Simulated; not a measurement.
**BH₃ (triplet): correlated methods under varied settings at distance B1–H3 = 1.059 Å**

Aim: run BH₃ (triplet) at one geometry under a spread of methods and options, and see what each costs and gives.

Program: an electronic-structure code, Gaussian basis. Level of theory: the settings change from run to run. These are calculated values, not measurements.

16 further runs of the same task are left out: 15 that didn't finish, 1 set aside as unsound or not needed.

### Step 1. What is computed

The geometry derives from a PBE0/def2-TZVP stationary point (not a proven minimum). One bond is set to the value named and the two fragments are kept rigid.

4 atoms, charge 0, spin multiplicity 3.

Atoms are counted from 1 here; the program's logs count them from 0.

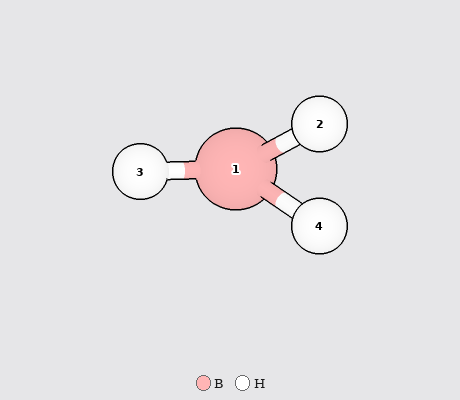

The geometry (boron pink, hydrogen white); atoms are numbered from 1 in the order of the file.

### Step 2. CISD/def2-mTZVP

File in.yaml:

```yaml
crystal:
  periodic: [false, false, false]
  atoms:
    - {symbol: B, position_ang: [-0.109220, 0.000008, 0.096402]}
    - {symbol: H, position_ang: [0.317090, 0.539087, -0.984537]}
    - {symbol: H, position_ang: [0.537379, -0.000042, 0.935086]}
    - {symbol: H, position_ang: [0.317007, -0.539134, -0.984538]}
basis:
  gaussian: {orbitals: def2-mTZVP}
magnetization: {spin_polarized: false, initial_magnetization: 2}
correlation: {active_space: {ras: {orbitals: [2, 2, 23], electrons: 6, max_holes: 2, max_particles: 2}, fixed_orbitals: true}}
scf: {lower_state_search: off}
```

Command:

```sh
$ dft run in.yaml --threads 1 --pin off --events-out ev --progress --plain --max-ram 2393MiB
```

The log of the run:

```text
Functional definition: HF
  name "HF"
  cite "Fock, Z. Phys. 61, 126 (1930) doi:10.1007/BF01340294"
  parent pbe
  exchange = exact_x
  correlation = 0
these checks for a lower state are left out or cut short: stability, starts, cluster_reference, orbital_swaps, neighbouring_geometries, increment
284 factors; integrals over basis functions are off by at most 9.2e-4 eV
mean field evaluation 1: about -713.2599 eV, gradient 1.1e1 eV
mean field evaluation 2: about -713.2652 eV, gradient 1.1e1 eV
mean field evaluation 4: about -714.2041 eV, gradient 5.3e-1 eV
mean field evaluation 8: about -714.2058 eV, gradient 1.8e-4 eV
mean field -714.20575631 eV, -26.2465774384 hartree, gradient 1.2e-6 eV, S^2 2.000000; 0 other end points of the search recorded, 0 dependent functions left out
reference -714.20575631 eV, -26.2465774384 hartree; 5, 3 occupied and 23, 25 virtual orbitals, 284 factors
state -716.56957741 eV, -26.3334462616 hartree
Total energy: -716.56957741 eV, -26.3334462616 hartree
Checks for a lower state left out: stability, starts, cluster_reference, orbital_swaps, neighbouring_geometries, increment
```

It took 0.33 s on 1 thread of Arm Neoverse V2, shared host.

From the report: 10,864 determinants.

### Step 3. CASSCF(4,3)/6-31G*

File in.yaml:

```yaml
crystal:
  periodic: [false, false, false]
  atoms:
    - {symbol: B, position_ang: [-0.109220, 0.000008, 0.096402]}
    - {symbol: H, position_ang: [0.317090, 0.539087, -0.984537]}
    - {symbol: H, position_ang: [0.537379, -0.000042, 0.935086]}
    - {symbol: H, position_ang: [0.317007, -0.539134, -0.984538]}
basis:
  gaussian: {orbitals: "6-31G*"}
magnetization: {spin_polarized: false, initial_magnetization: 2}
correlation: {active_space: {window: {electrons: 4, orbitals: 3}}}
output: {forces: true}
```

The command is unchanged.

The log of the run:

```text
Functional definition: HF
  name "HF"
  cite "Fock, Z. Phys. 61, 126 (1930) doi:10.1007/BF01340294"
  parent pbe
  exchange = exact_x
  correlation = 0
235 factors; integrals over basis functions are off by at most 5.6e-4 eV
mean field evaluation 1: about -713.1471 eV, gradient 1.1e1 eV
mean field evaluation 2: about -713.1489 eV, gradient 1.1e1 eV
mean field evaluation 4: about -713.9865 eV, gradient 4.5e-1 eV
mean field evaluation 8: about -713.9881 eV, gradient 4.1e-4 eV
mean field -713.98813342 eV, -26.2385799445 hartree, gradient 3.8e-6 eV, S^2 2.000000; 0 other end points of the search recorded, 0 dependent functions left out
reference -713.98813342 eV, -26.2385799445 hartree; 5, 3 occupied and 16, 18 virtual orbitals, 235 factors
state -713.98813342 eV, -26.2385799445 hartree
the calculation of the forces begins
Total energy: -713.98813342 eV, -26.2385799445 hartree
Atom 0 at    -0.109220     0.000008     0.096402 Å, force    -2.765279     0.000216    -3.824908 eV/Å
Atom 1 at     0.317090     0.539087    -0.984537 Å, force    -0.025611    -0.038115     0.126336 eV/Å
Atom 2 at     0.537379    -0.000042     0.935086 Å, force     2.816495    -0.000219     3.572235 eV/Å
Atom 3 at     0.317007    -0.539134    -0.984538 Å, force    -0.025605     0.038119     0.126336 eV/Å
Dipole moment:     0.155104    -0.000012    -0.233431 e Å
```

It took 0.12 s on 1 thread of Arm Neoverse V2, shared host.

From the report: 9 determinants; active occupations 2.00, 1.00, 1.00. With so small a space the active step adds no correlation: the energy is the mean field's.

### Step 4. NEVPT2(6,7)/cc-pVDZ

Changes to in.yaml since step 3:

```diff
@@ -8,5 +8,4 @@
 basis:
-  gaussian: {orbitals: "6-31G*"}
+  gaussian: {orbitals: cc-pVDZ}
 magnetization: {spin_polarized: false, initial_magnetization: 2}
-correlation: {active_space: {window: {electrons: 4, orbitals: 3}}}
-output: {forces: true}
+correlation: {method: sc_nevpt2, electrons: all, active_space: {window: {electrons: 6, orbitals: 7}}}
```

Same command.

The log of the run:

```text
Functional definition: HF
  name "HF"
  cite "Fock, Z. Phys. 61, 126 (1930) doi:10.1007/BF01340294"
  parent pbe
  exchange = exact_x
  correlation = 0
261 factors; integrals over basis functions are off by at most 1.2e-3 eV
mean field evaluation 1: about -713.3776 eV, gradient 1.1e1 eV
mean field evaluation 2: about -713.3781 eV, gradient 1.1e1 eV
mean field evaluation 4: about -714.2326 eV, gradient 5.3e-1 eV
mean field evaluation 8: about -714.2352 eV, gradient 1.1e-4 eV
mean field -714.23522568 eV, -26.2476604178 hartree, gradient 9.1e-7 eV, S^2 2.000000; 0 other end points of the search recorded, 0 dependent functions left out
reference -714.23522568 eV, -26.2476604178 hartree; 5, 3 occupied and 24, 26 virtual orbitals, 261 factors
state -715.32833705 eV, -26.2878315195 hartree
state -715.32833705 eV, -26.2878315195 hartree; corrected -716.78302757 eV, -26.3412904101 hartree
Total energy: -716.78302757 eV, -26.3412904101 hartree
```

It took 1.1 s on 1 thread of Arm Neoverse V2, shared host.

From the report: 600 determinants; active occupations 1.98, 1.97, 1.00, 1.00, 0.02, 0.02, 0.01.

### Step 5. CASCI(6,5)/cc-pVDZ

Changes to in.yaml since step 4:

```diff
@@ -10,2 +10,4 @@
 magnetization: {spin_polarized: false, initial_magnetization: 2}
-correlation: {method: sc_nevpt2, electrons: all, active_space: {window: {electrons: 6, orbitals: 7}}}
+correlation: {active_space: {window: {electrons: 6, orbitals: 5}, fixed_orbitals: true, states: [{multiplicity: 3, weights: [0.5, 1, 0.5]}, {multiplicity: 5, weights: [1]}], root: 0}}
+scf: {lower_state_search: off}
+output: {forces: true}
```

The command is unchanged.

The log of the run:

```text
Functional definition: HF
  name "HF"
  cite "Fock, Z. Phys. 61, 126 (1930) doi:10.1007/BF01340294"
  parent pbe
  exchange = exact_x
  correlation = 0
these checks for a lower state are left out or cut short: starts, cluster_reference, orbital_swaps, neighbouring_geometries, increment
528 factors; integrals over basis functions are off by at most 2.3e-7 eV
mean field evaluation 1: about -713.3776 eV, gradient 1.1e1 eV
mean field evaluation 2: about -713.3781 eV, gradient 1.1e1 eV
mean field evaluation 4: about -714.2327 eV, gradient 5.3e-1 eV
mean field evaluation 8: about -714.2352 eV, gradient 1.1e-4 eV
mean field -714.23523491 eV, -26.2476607568 hartree, gradient 9.1e-7 eV, S^2 2.000000; 0 other end points of the search recorded, 0 dependent functions left out
reference -714.23523491 eV, -26.2476607568 hartree; 5, 3 occupied and 24, 26 virtual orbitals, 528 factors
state -714.28634749 eV, -26.2495391094 hartree
state -707.27882202 eV, -25.9920172983 hartree
state -706.25136943 eV, -25.9542591123 hartree
state -701.93787601 eV, -25.7957411528 hartree
the calculation of the forces begins
Total energy: -714.28634749 eV, -26.2495391094 hartree
Atom 0 at    -0.109220     0.000008     0.096402 Å, force    -3.071633     0.000239    -3.456215 eV/Å
Atom 1 at     0.317090     0.539087    -0.984537 Å, force     0.063712    -0.090850    -0.219468 eV/Å
Atom 2 at     0.537379    -0.000042     0.935086 Å, force     2.944195    -0.000229     3.895151 eV/Å
Atom 3 at     0.317007    -0.539134    -0.984538 Å, force     0.063726     0.090841    -0.219468 eV/Å
Dipole moment:     0.176257    -0.000013    -0.238001 e Å
Checks for a lower state left out: starts, cluster_reference, orbital_swaps, neighbouring_geometries, increment
```

It took 0.21 s on 1 thread of Arm Neoverse V2, shared host.

From the report: 48 determinants; active occupations (of the averaged states) 1.99, 1.33, 1.33, 0.84, 0.50.

### Step 6. CCSD(T) on UHF/STO-3G

File in.yaml:

```yaml
crystal:
  periodic: [false, false, false]
  atoms:
    - {symbol: B, position_ang: [-0.109220, 0.000008, 0.096402]}
    - {symbol: H, position_ang: [0.317090, 0.539087, -0.984537]}
    - {symbol: H, position_ang: [0.537379, -0.000042, 0.935086]}
    - {symbol: H, position_ang: [0.317007, -0.539134, -0.984538]}
basis:
  gaussian: {orbitals: STO-3G}
magnetization: {spin_polarized: true, initial_magnetization: 2}
correlation: {method: ccsd_t, electrons: outside_noble_gas}
scf: {lower_state_search: light}
```

The command is unchanged.

The log of the run:

```text
Functional definition: HF
  name "HF"
  cite "Fock, Z. Phys. 61, 126 (1930) doi:10.1007/BF01340294"
  parent pbe
  exchange = exact_x
  correlation = 0
101 factors; integrals over basis functions are off by at most 7.4e-6 eV
mean field evaluation 1: about -702.9104 eV, gradient 7.6e0 eV
mean field evaluation 2: about -702.9325 eV, gradient 7.5e0 eV
mean field evaluation 4: about -703.7455 eV, gradient 7.5e-1 eV
mean field evaluation 8: about -703.7554 eV, gradient 1.8e-5 eV
mean field evaluation 16: about -703.7417 eV, gradient 3.7e-2 eV
mean field -703.75540437 eV, -25.8625340880 hartree, gradient 1.1e-6 eV, S^2 2.002464; 0 other end points of the search recorded, 0 dependent functions left out
1 core orbitals not correlated: weight in the atoms' cores, before any rotation towards them, 1.000 or more for the frozen orbitals, at most 0.000 for the correlated occupied ones
reference -703.75540437 eV, -25.8625340880 hartree; 4, 2 occupied and 3, 5 virtual orbitals, 101 factors
second order -0.79164828 eV of doubles, -0.00000000 eV of singles
cycle   1  -1.05561407 eV  change   -2.6e-1 eV  update   4.1e-2
cycle   2  -1.20854111 eV  change   -1.5e-1 eV  update   1.7e-2
cycle   3  -1.21220807 eV  change   -3.7e-3 eV  update   3.2e-3
cycle   4  -1.21369813 eV  change   -1.5e-3 eV  update   6.8e-4
cycle   5  -1.21320485 eV  change    4.9e-4 eV  update   1.4e-4
cycle   6  -1.21344964 eV  change   -2.4e-4 eV  update   3.7e-5
cycle   7  -1.21335334 eV  change    9.6e-5 eV  update   1.1e-5
cycle   8  -1.21337530 eV  change   -2.2e-5 eV  update   3.3e-6
cycle   9  -1.21337425 eV  change    1.1e-6 eV  update   5.9e-7
perturbative correction -0.00959164 eV, -0.0003524863 hartree
Total energy: -704.97837026 eV, -25.9074772556 hartree
```

It took 0.12 s on 1 thread of Arm Neoverse V2, shared host.

From the report: ⟨S²⟩ of the determinant 2.002 (pure triplet: 2.00); correlation -1.2230 eV; T1 0.004; largest double amplitude 0.06.

### Step 7. NEVPT2(6,5)/cc-pVDZ

File in.yaml:

```yaml
crystal:
  periodic: [false, false, false]
  atoms:
    - {symbol: B, position_ang: [-0.109220, 0.000008, 0.096402]}
    - {symbol: H, position_ang: [0.317090, 0.539087, -0.984537]}
    - {symbol: H, position_ang: [0.537379, -0.000042, 0.935086]}
    - {symbol: H, position_ang: [0.317007, -0.539134, -0.984538]}
basis:
  gaussian: {orbitals: cc-pVDZ}
magnetization: {spin_polarized: false, initial_magnetization: 2}
correlation: {method: sc_nevpt2, electrons: outside_noble_gas, active_space: {window: {electrons: 6, orbitals: 5}, states: [{multiplicity: 3, weights: [0.5, 0.5]}, {multiplicity: 5, weights: [1]}], root: 0}}
```

Launched as before.

The log of the run:

```text
Functional definition: HF
  name "HF"
  cite "Fock, Z. Phys. 61, 126 (1930) doi:10.1007/BF01340294"
  parent pbe
  exchange = exact_x
  correlation = 0
528 factors; integrals over basis functions are off by at most 2.3e-7 eV
mean field evaluation 1: about -713.3776 eV, gradient 1.1e1 eV
mean field evaluation 2: about -713.3781 eV, gradient 1.1e1 eV
mean field evaluation 4: about -714.2327 eV, gradient 5.3e-1 eV
mean field evaluation 8: about -714.2352 eV, gradient 1.1e-4 eV
mean field -714.23523491 eV, -26.2476607568 hartree, gradient 9.1e-7 eV, S^2 2.000000; 0 other end points of the search recorded, 0 dependent functions left out
reference -714.23523491 eV, -26.2476607568 hartree; 5, 3 occupied and 24, 26 virtual orbitals, 528 factors
state -714.00522095 eV, -26.2392078997 hartree
state -708.41106932 eV, -26.0336266191 hartree
state -714.00522095 eV, -26.2392078997 hartree; corrected -716.36353034 eV, -26.3258741714 hartree
state -708.41106932 eV, -26.0336266191 hartree; corrected -710.63307387 eV, -26.1152837804 hartree
state -703.40979554 eV, -25.8498331980 hartree
state -703.40979554 eV, -25.8498331980 hartree; corrected -705.25156212 eV, -25.9175168711 hartree
Total energy: -716.36353034 eV, -26.3258741714 hartree
```

Run time: 0.33 s. Hardware: 1 thread of Arm Neoverse V2, shared host.

From the report: 100 determinants; active occupations (of the averaged states) 1.99, 1.25, 1.24, 1.00, 0.52.

### Step 8. NEVPT2(2,4)/6-31G

File in.yaml:

```yaml
crystal:
  periodic: [false, false, false]
  atoms:
    - {symbol: B, position_ang: [-0.109220, 0.000008, 0.096402]}
    - {symbol: H, position_ang: [0.317090, 0.539087, -0.984537]}
    - {symbol: H, position_ang: [0.537379, -0.000042, 0.935086]}
    - {symbol: H, position_ang: [0.317007, -0.539134, -0.984538]}
basis:
  gaussian: {orbitals: 6-31G}
magnetization: {spin_polarized: false, initial_magnetization: 2}
correlation: {method: sc_nevpt2, electrons: valence, active_space: {window: {electrons: 2, orbitals: 4}, states: [{multiplicity: 3, weights: [1, 1, 1, 1]}]}}
output: {forces: true}
```

Launched as before.

The log of the run:

```text
Functional definition: HF
  name "HF"
  cite "Fock, Z. Phys. 61, 126 (1930) doi:10.1007/BF01340294"
  parent pbe
  exchange = exact_x
  correlation = 0
343 factors; integrals over basis functions are off by at most 1.5e-7 eV
mean field evaluation 1: about -712.7680 eV, gradient 1.1e1 eV
mean field evaluation 2: about -712.7679 eV, gradient 1.1e1 eV
mean field evaluation 4: about -713.5759 eV, gradient 4.1e-1 eV
mean field evaluation 8: about -713.5771 eV, gradient 2.4e-4 eV
mean field -713.57706033 eV, -26.2234732870 hartree, gradient 1.6e-6 eV, S^2 2.000000; 0 other end points of the search recorded, 0 dependent functions left out
reference -713.57706033 eV, -26.2234732870 hartree; 5, 3 occupied and 10, 12 virtual orbitals, 343 factors
state -713.44615790 eV, -26.2186627115 hartree
state -706.36135751 eV, -25.9583010997 hartree
state -705.90893848 eV, -25.9416750070 hartree
state -705.25570492 eV, -25.9176691163 hartree
state -713.44615790 eV, -26.2186627115 hartree; corrected -714.96866502 eV, -26.2746138164 hartree
state -706.36135751 eV, -25.9583010997 hartree; corrected -707.77666663 eV, -26.0103127503 hartree
state -705.90893848 eV, -25.9416750070 hartree; corrected -707.38086612 eV, -25.9957673500 hartree
state -705.25570492 eV, -25.9176691163 hartree; corrected -706.73411055 eV, -25.9719995210 hartree
the calculation of the forces begins
Total energy: -709.21507708 eV, -26.0631733594 hartree
Atom 0 at    -0.109220     0.000008     0.096402 Å, force    -3.153712     0.000240     2.202460 eV/Å
Atom 1 at     0.317090     0.539087    -0.984537 Å, force     0.671533     0.278961    -3.383504 eV/Å
Atom 2 at     0.537379    -0.000042     0.935086 Å, force     1.810690    -0.000143     4.564550 eV/Å
Atom 3 at     0.317007    -0.539134    -0.984538 Å, force     0.671490    -0.279058    -3.383505 eV/Å
Dipole moment:    -0.074089     0.000006    -0.010114 e Å
```

Wall time 0.18 s (1 thread of Arm Neoverse V2, shared host).

From the report: 8 determinants; active occupations (of the averaged states) 0.72, 0.53, 0.47, 0.28.

### Step 9. MP2 on UHF/cc-pVDZ

File in.yaml:

```yaml
crystal:
  periodic: [false, false, false]
  atoms:
    - {symbol: B, position_ang: [-0.109220, 0.000008, 0.096402]}
    - {symbol: H, position_ang: [0.317090, 0.539087, -0.984537]}
    - {symbol: H, position_ang: [0.537379, -0.000042, 0.935086]}
    - {symbol: H, position_ang: [0.317007, -0.539134, -0.984538]}
basis:
  gaussian: {orbitals: cc-pVDZ, point_charges: [{charge: -0.50, position_ang: [4.249, 0.196, -0.979]}]}
magnetization: {spin_polarized: true, initial_magnetization: 2}
correlation: {method: mp2, electrons: outside_noble_gas}
```

The command is unchanged.

The log of the run:

```text
Functional definition: HF
  name "HF"
  cite "Fock, Z. Phys. 61, 126 (1930) doi:10.1007/BF01340294"
  parent pbe
  exchange = exact_x
  correlation = 0
261 factors; integrals over basis functions are off by at most 1.2e-3 eV
mean field evaluation 1: about -713.5317 eV, gradient 8.8e0 eV
mean field evaluation 2: about -713.5323 eV, gradient 8.8e0 eV
mean field evaluation 4: about -714.3682 eV, gradient 7.6e-1 eV
mean field evaluation 8: about -714.3796 eV, gradient 2.6e-3 eV
mean field -714.37955284 eV, -26.2529643432 hartree, gradient 2.8e-6 eV, S^2 2.006057; 0 other end points of the search recorded, 0 dependent functions left out
1 core orbitals not correlated: weight in the atoms' cores, before any rotation towards them, 1.000 or more for the frozen orbitals, at most 0.000 for the correlated occupied ones
reference -714.37955284 eV, -26.2529643432 hartree; 4, 2 occupied and 24, 26 virtual orbitals, 261 factors
second order -2.28956157 eV of doubles, -0.00000000 eV of singles
Total energy: -716.66911442 eV, -26.3371041790 hartree
```

Wall time 0.09 s (1 thread of Arm Neoverse V2, shared host).

From the report: ⟨S²⟩ of the determinant 2.006 (pure triplet: 2.00).

### Step 10. NEVPT4(SD)(6,5)/cc-pVDZ

File in.yaml:

```yaml
crystal:
  periodic: [false, false, false]
  atoms:
    - {symbol: B, position_ang: [-0.109220, 0.000008, 0.096402]}
    - {symbol: H, position_ang: [0.317090, 0.539087, -0.984537]}
    - {symbol: H, position_ang: [0.537379, -0.000042, 0.935086]}
    - {symbol: H, position_ang: [0.317007, -0.539134, -0.984538]}
basis:
  gaussian: {orbitals: cc-pVDZ, point_charges: [{charge: 0.50, position_ang: [4.402, 0.666, 0.838]}]}
magnetization: {spin_polarized: false, initial_magnetization: 2}
correlation: {method: fic_nevpt4_sd, electrons: outside_noble_gas, active_space: {window: {electrons: 6, orbitals: 5}}}
```

Same command.

The log of the run:

```text
Functional definition: HF
  name "HF"
  cite "Fock, Z. Phys. 61, 126 (1930) doi:10.1007/BF01340294"
  parent pbe
  exchange = exact_x
  correlation = 0
261 factors; integrals over basis functions are off by at most 1.2e-3 eV
mean field evaluation 1: about -713.3578 eV, gradient 1.1e1 eV
mean field evaluation 2: about -713.3584 eV, gradient 1.1e1 eV
mean field evaluation 4: about -714.2228 eV, gradient 5.3e-1 eV
mean field evaluation 8: about -714.2254 eV, gradient 1.1e-4 eV
mean field -714.22536028 eV, -26.2472978711 hartree, gradient 9.4e-7 eV, S^2 2.000000; 0 other end points of the search recorded, 0 dependent functions left out
reference -714.22536028 eV, -26.2472978711 hartree; 5, 3 occupied and 24, 26 virtual orbitals, 261 factors
state -714.58552874 eV, -26.2605338176 hartree
state -714.58552874 eV, -26.2605338176 hartree; corrected -717.13058180 eV, -26.3540627924 hartree
Total energy: -717.13058180 eV, -26.3540627924 hartree
```

Wall time 0.27 s (1 thread of Arm Neoverse V2, shared host).

From the report: 100 determinants; active occupations 2.00, 1.98, 1.00, 1.00, 0.01.

### Step 11. All runs side by side

| level | correlated | functions | energy (eV) | time |
| --- | --- | --- | --- | --- |
| CISD/def2-mTZVP | outside noble gas | 28 | -716.5696 | 0.33 s |
| CASSCF(4,3)/6-31G* |  | 21 | -713.9881 | 0.12 s |
| NEVPT2(6,7)/cc-pVDZ | all | 29 | -716.7830 | 1.1 s |
| CASCI(6,5)/cc-pVDZ (lowest root of an average) |  | 29 | -714.2863 | 0.21 s |
| CCSD(T) on UHF/STO-3G | outside noble gas | 8 | -704.9784 | 0.12 s |
| NEVPT2(6,5)/cc-pVDZ (lowest root of an average) | outside noble gas | 29 | -716.3635 | 0.33 s |
| NEVPT2(2,4)/6-31G (mean of several states) | valence | 15 | -709.2151 | 0.18 s |
| MP2 on UHF/cc-pVDZ (beside a point charge) | outside noble gas | 29 | -716.6691 | 0.09 s |
| NEVPT4(SD)(6,5)/cc-pVDZ (beside a point charge) | outside noble gas | 29 | -717.1306 | 0.27 s |

### Step 12. Summary of results

| quantity | value |
| --- | --- |
| runs | 9 |
| quickest | MP2 on UHF/cc-pVDZ (beside a point charge), 0.09 s |
| slowest | NEVPT2(6,7)/cc-pVDZ, 1.1 s |

In words: Total energies in different bases, with other cores or another treatment of relativity can't be set against each other. NEVPT2(6,7)/cc-pVDZ took 12 times as long as MP2 on UHF/cc-pVDZ (beside a point charge); the jobs differ in more than the method.
